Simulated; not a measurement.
# Run report: Mg₄O, geometry relaxation (part 1 of 5)

The run: geometry relaxation of Mg₄O (slab, 15 atoms in the cell). Method and program: DFT PBE+D3(BJ), scalar-relativistic, plane waves, PAW, no spin polarisation.

The structure derives from an entry of the Crystallography Open Database. The input holds or restrains some coordinates. It belongs to a series of runs on one base structure; here: 1 O3 a cell, upright, over a hollow Mg-Mg-Mg site. Figures and captions count atoms from 1; the log counts them from 0 in places.

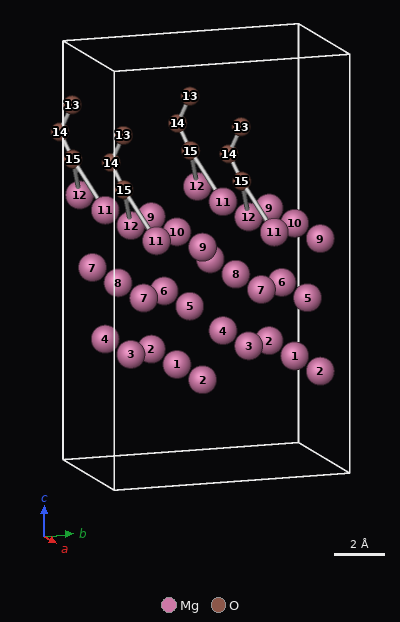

Fig. 1: The input geometry (ball-and-stick view of the 1 × 2 repeat of the cell, with the vacuum cut short, seen slightly off an axis; atoms are numbered from 1 in the order of the input). An atom can appear more than once, as a periodic image.

## Summary

```csv
quantity,value
outcome,converged under the restraints of the input
electrons treated,138
free energy,−24794.2508 eV
"work function, top face",3.13 eV
"work function, bottom face",3.82 eV
Fermi energy,−0.148 eV
gap on the k-point mesh,none (metallic)
final volume,847.04 Å³
work function (upper face),3.13 eV
"largest force (length of the vector) at the end, held atoms and coordinates included",0.190 eV/Å
hardware,"4 threads of Arm Neoverse V1, 24 GiB of memory available, shared host"
wall time,16 min (CPU time 64 min)
peak memory,1.8 GiB
```

## Notes

The program warns: the exchange-correlation potential is rough where the density is thin.

## Input
```yaml
crystal:
  lattice:
    - [6.2975027379, 0.0, 0.0]
    - [0.0, 5.0545862331, 0.0]
    - [0.0, 0.0, 26.6102635767]
  atoms:
    - { symbol: Mg, position: [0.5, 0.75, 0.3006358797] }
    - { symbol: Mg, position: [0.0, 0.75, 0.3006358797] }
    - { symbol: Mg, position: [0.75, 0.25, 0.3347943623] }
    - { symbol: Mg, position: [0.25, 0.25, 0.3347943623] }
    - { symbol: Mg, position: [0.75, 0.75, 0.4031113275] }
    - { symbol: Mg, position: [0.25, 0.75, 0.4031113275] }
    - { symbol: Mg, position: [0.0, 0.25, 0.4344485489] }
    - { symbol: Mg, position: [0.5, 0.25, 0.4344485489] }
    - { symbol: Mg, position: [0.0, 0.75, 0.507066522] }
    - { symbol: Mg, position: [0.5, 0.75, 0.507066522] }
    - { symbol: Mg, position: [0.25, 0.25, 0.5354932206] }
    - { symbol: Mg, position: [0.75, 0.25, 0.5354932206] }
    - { symbol: O, position: [-0.0041359416, 0.0799479512, 0.6898509551] }
    - { symbol: O, position: [-0.0878419013, 0.011613248, 0.6445601598] }
    - { symbol: O, position: [0.0, 0.0833333333, 0.6053910626] }
basis:
  ecutwfc: 420
kpoints:
  mp_grid: { grid: [3, 4, 1] }
hamiltonian:
  xc: pbe
  dispersion: d3bj
scf:
  occupations: { method: gaussian, width: 0.1 }
output:
  forces: true
  eigenvalues: true
  write_density: true
  write_potential: true
  elf: true
  volumetric_format: npy
relax:
  adjacent_minimum: "off"
  f_tol: 0.04
  max_steps: 100
  constraints: [{ sites: [0, 1, 2, 3, 4, 5] }]
efield:
  axis: 3
  dipole_correction: true
  ramp_width: 0.04
```

Run as:
```bash
dft run input.yaml --threads 4 --pin off --max-ram 10240MiB --backend cpu --events-out ev --progress --plain --runs-dir out
```

## What the program printed
```
Engine: dft, aarch64-unknown-linux-gnu
Pseudopotentials: kind: paw
Pseudopotential: Mg, paw, valence charge 10, recommended cutoff 420 eV (normal), Mg.paw
Pseudopotential: O, paw, valence charge 6, recommended cutoff 420 eV (normal), O.paw
Functional definition: PBE
  parameter kappa = 0.804
  parameter beta = 0.06672455060314922
  exchange = pbe_x(kappa = kappa, mu = beta*pi^2/3)
  correlation = pbe_c(beta = beta)
Crystal: 15 atoms, lattice volume = 847.039 Å³
Basis set: ecut = 420 eV, 16605 PW (Γ), exchange–correlation on 90×72×360 points (8 copies of the dense FFT grid, shifted against one another)
Bands: 84, of which v1, the nominal top of the filled ones, is band 69 counted from 1 (68 counted from 0)
Symmetry: 1 space group operations
Space group: P1 (ITA 1), of the structure as read, at distance tolerance 9.5e-5 Å
k-points: 7 of 12 (time reversal used)
Non-local potential: Mg, projectors of the file, l = 0: 3, l = 1: 2, l = 2: 1
Non-local potential: O, projectors of the file, l = 0: 2, l = 1: 2, l = 2: 1
PAW form: soft (Blöchl's): semilocal exchange-correlation on the pseudo side does not see the compensation charge
PAW one-centre angular grid: Mg, 110 points (default); XC on 64 Gauss nodes
PAW one-centre angular grid: O, 110 points (default); XC on 64 Gauss nodes
Initial density: superposition of atomic densities (neutral atoms: chi_scale 0, normalization atom), corrected by the library's trained network
Initial wavefunctions: pseudopotential atomic-orbital guess
Functional: x = pbe(κ = 0.804, μ = 0.2195149727645171), c = pbe(β = 0.06672455060314922)
SCF iter   1: F=—  HF=-24780.438007 eV  |F-HF|=—  |Δ(HF+E_count)|=         —  Δρ=2.19e-2  dr2=1.55e1  ethr=1.77e-3  p=-0.397 e·Å  D=-8.49e-2 V/Å  ΔV_dip=2.26 eV  dr2_dipole=5.90e0  V_vac-E_F(+/−)=6.10/3.84 eV  ⟨swp⟩=16.3  Hψ=3653  notcnv=0  defer=5
efield: sawtooth ramp at fractional position 0.9752 (placed from the atoms, in the widest stretch of the axis that holds none; the zero of the levels goes with the place), width 0.0400; the density the first Hamiltonian is built on has a dipole p = -0.397 e·Å; the dipole correction subtracts the counter field D = -8.49e-2 V/Å, which shifts the + side's vacuum level by +2.26 eV against the − side's; the planar-averaged density in the ramp window peaks in size at 2.6e-5 e/Å³
preconditioner: auto → LDOS  [metal: Δε(μ)=0.059 eV  Ē_g=5.825 eV  σ=0.100 eV  W_gap=0.32  n_scr=122 (ndim 8)  ℏωp=7.7 eV  f_vac=0.583  D(μ)=8.01/eV (n_scr^D=30)  β→1.0]
SCF iter   2: F=—  HF=-24780.239462 eV  |F-HF|=—  |Δ(HF+E_count)|=   1.99e-1  Δρ=1.86e-2  dr2=9.58e0  ethr=1.77e-3  p=-0.640 e·Å  D=-1.37e-1 V/Å  ΔV_dip=3.64 eV  dr2_dipole=3.60e0  V_vac-E_F(+/−)=7.21/3.58 eV  ⟨swp⟩=2.0  Hψ=860  notcnv=0  defer=47
SCF iter   3: F=—  HF=-24780.294316 eV  |F-HF|=—  |Δ(HF+E_count)|=   5.49e-2  Δρ=1.39e-2  dr2=5.16e0  ethr=1.77e-3  p=-0.542 e·Å  D=-1.16e-1 V/Å  ΔV_dip=3.08 eV  dr2_dipole=1.65e0  V_vac-E_F(+/−)=6.70/3.61 eV  ⟨swp⟩=2.0  Hψ=767  notcnv=0  defer=46
SCF iter   4: F=—  HF=-24780.082559 eV  |F-HF|=—  |Δ(HF+E_count)|=   2.12e-1  Δρ=9.52e-3  dr2=2.88e0  ethr=1.77e-3  p=-0.518 e·Å  D=-1.11e-1 V/Å  ΔV_dip=2.94 eV  dr2_dipole=1.03e0  V_vac-E_F(+/−)=6.58/3.63 eV  ⟨swp⟩=2.0  Hψ=563  notcnv=0  defer=44
SCF iter   5: F=—  HF=-24780.060201 eV  |F-HF|=—  |Δ(HF+E_count)|=   2.24e-2  Δρ=7.27e-3  dr2=1.64e0  ethr=1.77e-3  p=-0.505 e·Å  D=-1.08e-1 V/Å  ΔV_dip=2.87 eV  dr2_dipole=5.66e-1  V_vac-E_F(+/−)=6.52/3.65 eV  ⟨swp⟩=1.1  Hψ=661  notcnv=0  defer=29
SCF iter   6: F=—  HF=-24780.037133 eV  |F-HF|=—  |Δ(HF+E_count)|=   2.31e-2  Δρ=4.48e-3  dr2=5.91e-1  ethr=1.19e-3  p=-0.483 e·Å  D=-1.03e-1 V/Å  ΔV_dip=2.74 eV  dr2_dipole=2.22e-1  V_vac-E_F(+/−)=6.44/3.70 eV  ⟨swp⟩=1.0  Hψ=538  notcnv=0  defer=37
SCF iter   7: F=—  HF=-24780.027827 eV  |F-HF|=—  |Δ(HF+E_count)|=   9.31e-3  Δρ=7.66e-4  dr2=1.60e-2  ethr=4.28e-4  p=-0.492 e·Å  D=-1.05e-1 V/Å  ΔV_dip=2.80 eV  dr2_dipole=6.12e-3  V_vac-E_F(+/−)=6.47/3.67 eV  ⟨swp⟩=2.0  Hψ=686  notcnv=0  defer=39
SCF iter   8: F=—  HF=-24780.026846 eV  |F-HF|=—  |Δ(HF+E_count)|=   9.81e-4  Δρ=3.54e-4  dr2=2.18e-3  ethr=1.16e-5  p=-0.496 e·Å  D=-1.06e-1 V/Å  ΔV_dip=2.82 eV  dr2_dipole=6.34e-4  V_vac-E_F(+/−)=6.49/3.67 eV  ⟨swp⟩=2.0  Hψ=621  notcnv=0  defer=39
SCF iter   9: F=—  HF=-24780.027125 eV  |F-HF|=—  |Δ(HF+E_count)|=   2.79e-4  Δρ=8.87e-4  dr2=2.66e-2  ethr=1.58e-6  p=-0.498 e·Å  D=-1.06e-1 V/Å  ΔV_dip=2.83 eV  dr2_dipole=1.01e-2  V_vac-E_F(+/−)=6.49/3.66 eV  ⟨swp⟩=2.0  Hψ=688  notcnv=0  defer=39  recentre
SCF iter  10: F=—  HF=-24780.026831 eV  |F-HF|=—  |Δ(HF+E_count)|=   2.94e-4  Δρ=4.88e-4  dr2=7.07e-3  ethr=1.58e-6  p=-0.495 e·Å  D=-1.06e-1 V/Å  ΔV_dip=2.82 eV  dr2_dipole=2.59e-3  V_vac-E_F(+/−)=6.48/3.67 eV  ⟨swp⟩=1.4  Hψ=548  notcnv=0  defer=39
SCF iter  11: F=—  HF=-24780.026743 eV  |F-HF|=—  |Δ(HF+E_count)|=   8.86e-5  Δρ=7.45e-5  dr2=1.20e-4  ethr=1.58e-6  p=-0.496 e·Å  D=-1.06e-1 V/Å  ΔV_dip=2.82 eV  dr2_dipole=4.11e-5  V_vac-E_F(+/−)=6.49/3.67 eV  ⟨swp⟩=1.0  Hψ=537  notcnv=0  defer=39
SCF iter  12: F=-24780.026743 eV  HF=-24780.026748 eV  |F-HF|=5.24e-6  |Δ(HF+E_count)|=   5.61e-6  Δρ=3.55e-5  dr2=1.20e-5  ethr=2.90e-8  p=-0.496 e·Å  D=-1.06e-1 V/Å  ΔV_dip=2.82 eV  dr2_dipole=9.88e-7  V_vac-E_F(+/−)=6.49/3.67 eV  ⟨swp⟩=21.6  Hψ=4886  notcnv=0
SCF 1 converged in 12 iterations: F = -24780.026743 eV  dr2 = 1.20e-5
  greatest PAW one-centre occupation: 1.000 electrons in one spin orbital (limit 2), on the Mg atom at site 7 (counted from 0), in its partial waves of l = 0
relax step   1: F+E_penalty+E_count = -24780.02674316 eV  Δ(F+E_penalty+E_count) = +0.000e0 eV  max|allowed force component| = 5.638e0 eV/Å  Δτ_max = 0.0000 Å  (12 SCF iters, dr2 threshold 4.00e-5 eV, accepted)
Initial density: handed on by an earlier stage of this run
Initial wavefunctions: those handed on with the density
SCF iter   1: F=—  HF=-24780.845828 eV  |F-HF|=—  |Δ(HF+E_count)|=         —  Δρ=2.41e-2  dr2=8.70e0  ethr=3.10e-3  p=-0.496 e·Å  D=-1.06e-1 V/Å  ΔV_dip=2.82 eV  dr2_dipole=2.78e0  V_vac-E_F(+/−)=6.55/3.73 eV  ⟨swp⟩=4.6  Hψ=1433  notcnv=0  defer=17
efield: sawtooth ramp at fractional position 0.9752 (handed on by an earlier solve), width 0.0400; the density the first Hamiltonian is built on has a dipole p = -0.496 e·Å; the dipole correction subtracts the counter field D = -1.06e-1 V/Å, which shifts the + side's vacuum level by +2.82 eV against the − side's; the planar-averaged density in the ramp window peaks in size at 2.1e-6 e/Å³
preconditioner: auto → LDOS  [metal: Δε(μ)=0.074 eV  Ē_g=5.686 eV  σ=0.100 eV  W_gap=0.39  n_scr=122 (ndim 8)  ℏωp=7.7 eV  f_vac=0.584  D(μ)=9.23/eV (n_scr^D=38)  β→1.0]
SCF iter   2: F=—  HF=-24780.527991 eV  |F-HF|=—  |Δ(HF+E_count)|=   3.18e-1  Δρ=1.27e-2  dr2=3.94e0  ethr=3.10e-3  p=-0.517 e·Å  D=-1.11e-1 V/Å  ΔV_dip=2.94 eV  dr2_dipole=1.51e0  V_vac-E_F(+/−)=6.54/3.60 eV  ⟨swp⟩=2.0  Hψ=877  notcnv=0  defer=48
SCF iter   3: F=—  HF=-24780.686872 eV  |F-HF|=—  |Δ(HF+E_count)|=   1.59e-1  Δρ=2.39e-3  dr2=1.28e-1  ethr=2.86e-3  p=-0.488 e·Å  D=-1.04e-1 V/Å  ΔV_dip=2.77 eV  dr2_dipole=3.95e-2  V_vac-E_F(+/−)=6.45/3.68 eV  ⟨swp⟩=2.0  Hψ=571  notcnv=0  defer=49
SCF iter   4: F=—  HF=-24780.685629 eV  |F-HF|=—  |Δ(HF+E_count)|=   1.24e-3  Δρ=5.96e-4  dr2=2.47e-3  ethr=9.25e-5  p=-0.490 e·Å  D=-1.05e-1 V/Å  ΔV_dip=2.78 eV  dr2_dipole=1.51e-4  V_vac-E_F(+/−)=6.45/3.67 eV  ⟨swp⟩=2.0  Hψ=607  notcnv=0  defer=54
SCF iter   5: F=—  HF=-24780.686377 eV  |F-HF|=—  |Δ(HF+E_count)|=   7.49e-4  Δρ=4.46e-4  dr2=1.94e-3  ethr=1.79e-6  p=-0.489 e·Å  D=-1.05e-1 V/Å  ΔV_dip=2.78 eV  dr2_dipole=1.30e-4  V_vac-E_F(+/−)=6.45/3.67 eV  ⟨swp⟩=2.0  Hψ=719  notcnv=0  defer=53
SCF iter   6: F=—  HF=-24780.686233 eV  |F-HF|=—  |Δ(HF+E_count)|=   1.45e-4  Δρ=2.80e-4  dr2=5.79e-4  ethr=1.41e-6  p=-0.489 e·Å  D=-1.04e-1 V/Å  ΔV_dip=2.78 eV  dr2_dipole=9.78e-6  V_vac-E_F(+/−)=6.45/3.67 eV  ⟨swp⟩=2.0  Hψ=615  notcnv=0  defer=53
SCF iter   7: F=—  HF=-24780.686369 eV  |F-HF|=—  |Δ(HF+E_count)|=   1.37e-4  Δρ=1.54e-4  dr2=1.62e-4  ethr=4.20e-7  p=-0.488 e·Å  D=-1.04e-1 V/Å  ΔV_dip=2.78 eV  dr2_dipole=3.80e-6  V_vac-E_F(+/−)=6.44/3.67 eV  ⟨swp⟩=2.0  Hψ=679  notcnv=0  defer=53
SCF iter   8: F=—  HF=-24780.686437 eV  |F-HF|=—  |Δ(HF+E_count)|=   6.75e-5  Δρ=1.05e-4  dr2=8.96e-5  ethr=7.25e-8  p=-0.488 e·Å  D=-1.04e-1 V/Å  ΔV_dip=2.78 eV  dr2_dipole=1.40e-7  V_vac-E_F(+/−)=6.44/3.67 eV  ⟨swp⟩=23.9  Hψ=5291  notcnv=0
SCF iter   9: F=-24780.686447 eV  HF=-24780.686459 eV  |F-HF|=1.15e-5  |Δ(HF+E_count)|=   2.19e-5  Δρ=7.49e-5  dr2=5.69e-5  ethr=6.49e-8  p=-0.488 e·Å  D=-1.04e-1 V/Å  ΔV_dip=2.78 eV  dr2_dipole=7.37e-6  V_vac-E_F(+/−)=6.44/3.67 eV  ⟨swp⟩=15.3  Hψ=5225  notcnv=0
SCF 2 converged in 9 iterations: F = -24780.686447 eV  dr2 = 5.69e-5
[... from here on the iterations of each SCF are left out, up to the last one ...]
relax step   2: F+E_penalty+E_count = -24780.68644712 eV  Δ(F+E_penalty+E_count) = -6.597e-1 eV  max|allowed force component| = 4.471e0 eV/Å  Δτ_max = 0.1947 Å  (9 SCF iters, dr2 threshold 1.00e-4 eV, accepted)
[... from here on the SCF iterations and repeated set-up lines of each step are left out, up to the last step ...]
SCF 3 converged in 11 iterations: F = -24781.392530 eV  dr2 = 2.09e-5
relax step   3: F+E_penalty+E_count = -24781.39253020 eV  Δ(F+E_penalty+E_count) = -7.061e-1 eV  max|allowed force component| = 3.483e0 eV/Å  Δτ_max = 0.1947 Å  (11 SCF iters, dr2 threshold 1.00e-4 eV, accepted)
SCF 4 converged in 10 iterations: F = -24782.022939 eV  dr2 = 1.16e-5
relax step   4: F+E_penalty+E_count = -24782.02293887 eV  Δ(F+E_penalty+E_count) = -6.304e-1 eV  max|allowed force component| = 2.519e0 eV/Å  Δτ_max = 0.1994 Å  (10 SCF iters, dr2 threshold 1.00e-4 eV, accepted)
SCF 5 converged in 10 iterations: F = -24782.533043 eV  dr2 = 7.40e-5
relax step   5: F+E_penalty+E_count = -24782.53304276 eV  Δ(F+E_penalty+E_count) = -5.101e-1 eV  max|allowed force component| = 1.697e0 eV/Å  Δτ_max = 0.1948 Å  (10 SCF iters, dr2 threshold 1.00e-4 eV, accepted)
SCF 6 converged in 11 iterations: F = -24782.961916 eV  dr2 = 1.39e-5
relax step   6: F+E_penalty+E_count = -24782.96191562 eV  Δ(F+E_penalty+E_count) = -4.289e-1 eV  max|allowed force component| = 1.605e0 eV/Å  Δτ_max = 0.1959 Å  (11 SCF iters, dr2 threshold 1.00e-4 eV, accepted)
SCF 7 converged in 17 iterations: F = -24783.384032 eV  dr2 = 2.50e-5
relax step   7: F+E_penalty+E_count = -24783.38403209 eV  Δ(F+E_penalty+E_count) = -4.221e-1 eV  max|allowed force component| = 1.656e0 eV/Å  Δτ_max = 0.1951 Å  (17 SCF iters, dr2 threshold 1.00e-4 eV, accepted)
SCF 8 converged in 13 iterations: F = -24783.745433 eV  dr2 = 3.91e-5
relax step   8: F+E_penalty+E_count = -24783.74543314 eV  Δ(F+E_penalty+E_count) = -3.614e-1 eV  max|allowed force component| = 9.635e-1 eV/Å  Δτ_max = 0.1907 Å  (13 SCF iters, dr2 threshold 1.00e-4 eV, accepted)
SCF 9 converged in 14 iterations: F = -24783.956753 eV  dr2 = 2.00e-7
relax step   9: F+E_penalty+E_count = -24783.95675275 eV  Δ(F+E_penalty+E_count) = -2.113e-1 eV  max|allowed force component| = 5.852e-1 eV/Å  Δτ_max = 0.1948 Å  (14 SCF iters, dr2 threshold 1.00e-4 eV, accepted)
SCF 10 converged in 12 iterations: F = -24784.183305 eV  dr2 = 2.80e-5
relax step  10: F+E_penalty+E_count = -24784.18330533 eV  Δ(F+E_penalty+E_count) = -2.266e-1 eV  max|allowed force component| = 6.691e-1 eV/Å  Δτ_max = 0.1971 Å  (12 SCF iters, dr2 threshold 1.00e-4 eV, accepted)
SCF 11 converged in 11 iterations: F = -24784.434515 eV  dr2 = 2.11e-5
relax step  11: F+E_penalty+E_count = -24784.43451473 eV  Δ(F+E_penalty+E_count) = -2.512e-1 eV  max|allowed force component| = 9.409e-1 eV/Å  Δτ_max = 0.1976 Å  (11 SCF iters, dr2 threshold 1.00e-4 eV, accepted)
SCF 12 converged in 11 iterations: F = -24784.815100 eV  dr2 = 4.62e-5
relax step  12: F+E_penalty+E_count = -24784.81509957 eV  Δ(F+E_penalty+E_count) = -3.806e-1 eV  max|allowed force component| = 1.139e0 eV/Å  Δτ_max = 0.1955 Å  (11 SCF iters, dr2 threshold 1.00e-4 eV, accepted)
SCF 13 converged in 9 iterations: F = -24785.374467 eV  dr2 = 6.09e-5
relax step  13: F+E_penalty+E_count = -24785.37446666 eV  Δ(F+E_penalty+E_count) = -5.594e-1 eV  max|allowed force component| = 1.025e0 eV/Å  Δτ_max = 0.1988 Å  (9 SCF iters, dr2 threshold 1.00e-4 eV, accepted)
SCF 14 converged in 10 iterations: F = -24785.968886 eV  dr2 = 4.03e-5
relax step  14: F+E_penalty+E_count = -24785.96888639 eV  Δ(F+E_penalty+E_count) = -5.944e-1 eV  max|allowed force component| = 9.821e-1 eV/Å  Δτ_max = 0.1949 Å  (10 SCF iters, dr2 threshold 1.00e-4 eV, accepted)
SCF 15 converged in 9 iterations: F = -24786.492328 eV  dr2 = 7.67e-5
relax step  15: F+E_penalty+E_count = -24786.49232761 eV  Δ(F+E_penalty+E_count) = -5.234e-1 eV  max|allowed force component| = 7.612e-1 eV/Å  Δτ_max = 0.1951 Å  (9 SCF iters, dr2 threshold 1.00e-4 eV, accepted)
SCF 16 converged in 10 iterations: F = -24786.543054 eV  dr2 = 2.48e-6
relax step  16: F+E_penalty+E_count = -24786.54305432 eV  Δ(F+E_penalty+E_count) = -5.073e-2 eV  max|allowed force component| = 1.376e0 eV/Å  Δτ_max = 0.1946 Å  (10 SCF iters, dr2 threshold 1.00e-4 eV, accepted)
SCF 17 converged in 7 iterations: F = -24786.737231 eV  dr2 = 9.21e-6
relax step  17: F+E_penalty+E_count = -24786.73723084 eV  Δ(F+E_penalty+E_count) = -1.942e-1 eV  max|allowed force component| = 3.076e-1 eV/Å  Δτ_max = 0.1937 Å  (7 SCF iters, dr2 threshold 1.00e-4 eV, accepted)
SCF 18 converged in 7 iterations: F = -24786.855811 eV  dr2 = 2.19e-6
relax step  18: F+E_penalty+E_count = -24786.85581123 eV  Δ(F+E_penalty+E_count) = -1.186e-1 eV  max|allowed force component| = 3.405e-1 eV/Å  Δτ_max = 0.1951 Å  (7 SCF iters, dr2 threshold 5.92e-6 eV, accepted)
SCF 19 converged in 7 iterations: F = -24787.034840 eV  dr2 = 1.72e-7
relax step  19: F+E_penalty+E_count = -24787.03483967 eV  Δ(F+E_penalty+E_count) = -1.790e-1 eV  max|allowed force component| = 5.293e-1 eV/Å  Δτ_max = 0.1950 Å  (7 SCF iters, dr2 threshold 7.25e-6 eV, accepted)
SCF 20 converged in 5 iterations: F = -24787.284229 eV  dr2 = 2.55e-5
relax step  20: F+E_penalty+E_count = -24787.28422863 eV  Δ(F+E_penalty+E_count) = -2.494e-1 eV  max|allowed force component| = 6.315e-1 eV/Å  Δτ_max = 0.1948 Å  (5 SCF iters, dr2 threshold 1.00e-4 eV, accepted)
SCF 21 converged in 5 iterations: F = -24787.486147 eV  dr2 = 4.63e-5
relax step  21: F+E_penalty+E_count = -24787.48614674 eV  Δ(F+E_penalty+E_count) = -2.019e-1 eV  max|allowed force component| = 6.772e-1 eV/Å  Δτ_max = 0.1955 Å  (5 SCF iters, dr2 threshold 1.00e-4 eV, accepted)
SCF 22 converged in 6 iterations: F = -24787.666260 eV  dr2 = 4.44e-5
relax step  22: F+E_penalty+E_count = -24787.66625992 eV  Δ(F+E_penalty+E_count) = -1.801e-1 eV  max|allowed force component| = 5.264e-1 eV/Å  Δτ_max = 0.2000 Å  (6 SCF iters, dr2 threshold 1.00e-4 eV, accepted)
SCF 23 converged in 6 iterations: F = -24787.806532 eV  dr2 = 4.55e-5
relax step  23: F+E_penalty+E_count = -24787.80653199 eV  Δ(F+E_penalty+E_count) = -1.403e-1 eV  max|allowed force component| = 4.986e-1 eV/Å  Δτ_max = 0.1951 Å  (6 SCF iters, dr2 threshold 1.00e-4 eV, accepted)
SCF 24 converged in 6 iterations: F = -24787.900517 eV  dr2 = 6.69e-5
relax step  24: F+E_penalty+E_count = -24787.90051681 eV  Δ(F+E_penalty+E_count) = -9.398e-2 eV  max|allowed force component| = 2.946e-1 eV/Å  Δτ_max = 0.1938 Å  (6 SCF iters, dr2 threshold 1.00e-4 eV, accepted)
SCF 25 converged in 6 iterations: F = -24787.947583 eV  dr2 = 1.87e-5
relax step  25: F+E_penalty+E_count = -24787.94758282 eV  Δ(F+E_penalty+E_count) = -4.707e-2 eV  max|allowed force component| = 2.504e-1 eV/Å  Δτ_max = 0.2000 Å  (6 SCF iters, dr2 threshold 3.03e-5 eV, accepted)
SCF 26 converged in 7 iterations: F = -24787.997263 eV  dr2 = 1.92e-6
relax step  26: F+E_penalty+E_count = -24787.99726257 eV  Δ(F+E_penalty+E_count) = -4.968e-2 eV  max|allowed force component| = 1.470e-1 eV/Å  Δτ_max = 0.1962 Å  (7 SCF iters, dr2 threshold 2.19e-5 eV, accepted)
SCF 27 converged in 7 iterations: F = -24788.070721 eV  dr2 = 3.82e-6
relax step  27: F+E_penalty+E_count = -24788.07072112 eV  Δ(F+E_penalty+E_count) = -7.346e-2 eV  max|allowed force component| = 3.089e-1 eV/Å  Δτ_max = 0.1951 Å  (7 SCF iters, dr2 threshold 7.45e-6 eV, accepted)
SCF 28 converged in 7 iterations: F = -24788.158900 eV  dr2 = 6.44e-6
relax step  28: F+E_penalty+E_count = -24788.15889970 eV  Δ(F+E_penalty+E_count) = -8.818e-2 eV  max|allowed force component| = 6.867e-1 eV/Å  Δτ_max = 0.1949 Å  (7 SCF iters, dr2 threshold 3.29e-5 eV, accepted)
SCF 29 converged in 9 iterations: F = -24788.397303 eV  dr2 = 3.30e-5
relax step  29: F+E_penalty+E_count = -24788.39730335 eV  Δ(F+E_penalty+E_count) = -2.384e-1 eV  max|allowed force component| = 1.315e0 eV/Å  Δτ_max = 0.1948 Å  (9 SCF iters, dr2 threshold 1.00e-4 eV, accepted)
SCF 30 converged in 10 iterations: F = -24789.069438 eV  dr2 = 2.93e-5
```
